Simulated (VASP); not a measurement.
# The crystal structure of CrB₂

CrB₂, hexagonal, space group P6/mmm (No. 191); a = 3.019 Å and c = 3.064 Å. The picture shows the structure after relaxing cell and atoms with PBEsol+U in VASP.

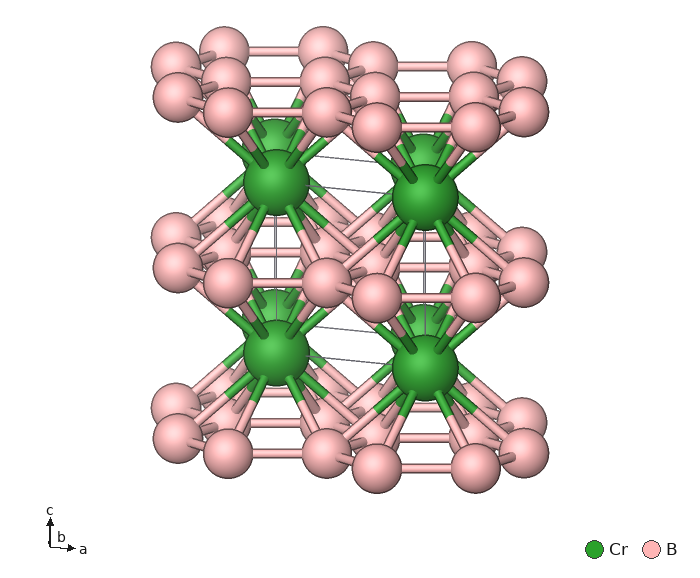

Atoms beyond the cell are drawn where they complete the neighbours of those inside.

Around each Cr lie twelve B, 2.32 Å away. Each B is bound to three B and six Cr. The bonds link all atoms into one three-dimensional net.

With 1 formula unit in a cell of 24.2 Å³ the density is 5.05 g/cm³. The relaxed cell's volume is 3.1 % larger than the measured one.

Cost of the run (VASP, cell relaxation, PBEsol+U, spin-polarised, CrB2, 6 atoms, k-mesh 9×9×4, cutoff 420 eV): 13 s of wall time on 8 MPI ranks of Intel Xeon 6975P-C (Granite Rapids), shared host.
